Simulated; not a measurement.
# AlNH (doublet): trial inputs and their diagnosis at scale of all distances = 0.863

2 inputs are run for AlNH (doublet) as typed; the log has to tell whether the result can be used and what must change.

Computed with an electronic-structure code, Gaussian basis. Level: the settings change from run to run.

16 further runs of the same task are left out: 1 for a known fault of the program, 11 that didn't finish, 4 set aside as unsound or not needed.

### 1 The system

The geometry derives from a PBE0/def2-TZVP stationary point (not a proven minimum). All distances are scaled together.

3 atoms, charge 0, spin multiplicity 2.

Atoms are counted from 1 here; the program's logs count them from 0.

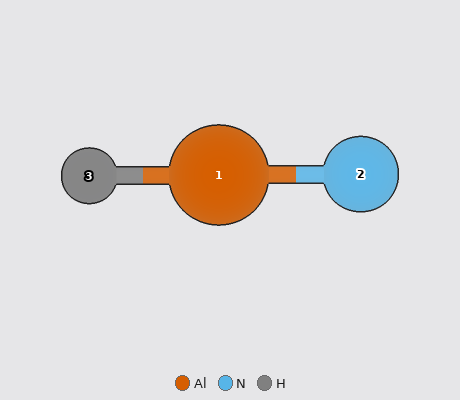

The structure; aluminium orange, nitrogen blue, hydrogen grey; atoms are numbered from 1 in the order of the file.

Geometry (Å):

```xyz
3

Al    0.00000    0.00000    0.04387
N     0.00000    0.00000   -1.45136
H     0.00000    0.00000    1.40749
```

### 2 Try 1

The input, in.yaml:

```yaml
crystal:
  periodic: [false, false, false]
  atoms:
    - {symbol: Al, position_ang: [0.000000, 0.000000, 0.043869]}
    - {symbol: N, position_ang: [0.000000, 0.000000, -1.451360]}
    - {symbol: H, position_ang: [0.000000, 0.000000, 1.407491]}
basis:
  gaussian: {orbitals: 6-31G}
magnetization: {spin_polarized: false, initial_magnetization: 1}
correlation: {method: sc_nevpt2, electrons: outside_noble_gas, active_space: {window: {electrons: 3, orbitals: 3}, states: [{multiplicity: 2, weights: [1, 1]}], root: 2}}
scf: {lower_state_search: off}
```

Run with:

```bash
$ dft run in.yaml --threads 1 --pin off --events-out ev --progress --plain --max-ram 2393MiB
```

Standard output:

```text
Error: the active space averages no state 2, counted from zero
```

Wall time 0.03 s (1 thread of Arm Neoverse V1, shared host).

Diagnosis: The run was refused. The root asked for lies beyond the states averaged. Fix: average more states or name a lower root.

### 3 Try 2

The input, in.yaml:

```yaml
crystal:
  periodic: [false, false, false]
  atoms:
    - {symbol: Al, position_ang: [0.000000, 0.000000, 0.082899]}
    - {symbol: N, position_ang: [0.000000, 0.000000, -2.742635]}
    - {symbol: H, position_ang: [0.000000, 0.000000, 2.659736]}
basis:
  gaussian: {orbitals: 6-31G}
magnetization: {spin_polarized: false, initial_magnetization: 1}
hamiltonian: {xc: {name: PBE0}}
correlation: {method: bccd, electrons: all}
scf: {omitted_lower_state_checks: [cluster_reference]}
```

Launched as before.

Standard output, cut to the lines that bear on the results:

```text
Functional definition: PBE0
  name "PBE0"
  cite "Adamo & Barone, J. Chem. Phys. 110, 6158 (1999) doi:10.1063/1.478522"
  cite "Perdew, Burke & Ernzerhof, Phys. Rev. Lett. 77, 3865 (1996) doi:10.1103/PhysRevLett.77.3865"
  parent pbe
[...]
302 factors; integrals over basis functions are off by at most 1.7e-4 eV
[...]
mean field -8088.10407025 eV, -297.2323422678 hartree, gradient 3.3e-6 eV, S^2 0.750000; 4 other end points of the search recorded, 0 dependent functions left out
reference -8070.46860293 eV, -296.5842507975 hartree; 11, 10 occupied and 13, 14 virtual orbitals, 302 factors
second order -3.98475380 eV of doubles, -0.55903523 eV of singles
cycle   1  -4.10956127 eV  change   -2.2e-1 eV  update   1.5e-1
[...]
cycle 248  -6.16855856 eV  change   -5.5e-6 eV  update   3.3e-6
WARN: the results are in doubt because among natural orbitals full CI differs from the method by -0.091 eV
Total energy: -8076.63716149 eV, -296.8109411433 hartree
In doubt: among natural orbitals full CI differs from the method by -0.091 eV
Checks for a lower state left out: cluster_reference
```

Run time: 7.5 s. Hardware: 1 thread of Arm Neoverse V1, shared host.

Diagnosis: The run converged, which proves nothing about the input. The coordinates are scaled by the bohr-ångström factor. The shortest distance is 2.58 Å, against 1.36 Å in the geometry of step 1. Its energy belongs to another geometry. To mend it, restore the coordinates in ångström.

### 4 Summary

| try | level | ended | cause | time |
| --- | --- | --- | --- | --- |
| 1 | NEVPT2(3,3)/6-31G | refused | the root asked for lies beyond the states averaged | 0.03 s |
| 2 | BCCD/6-31G | converged | the coordinates are scaled by the bohr-ångström factor | 7.5 s |

1 refused, 1 converged. The input that converges on a wrong geometry or spin is the dangerous one: no error points at it, so geometry and ⟨S²⟩ have to be checked.
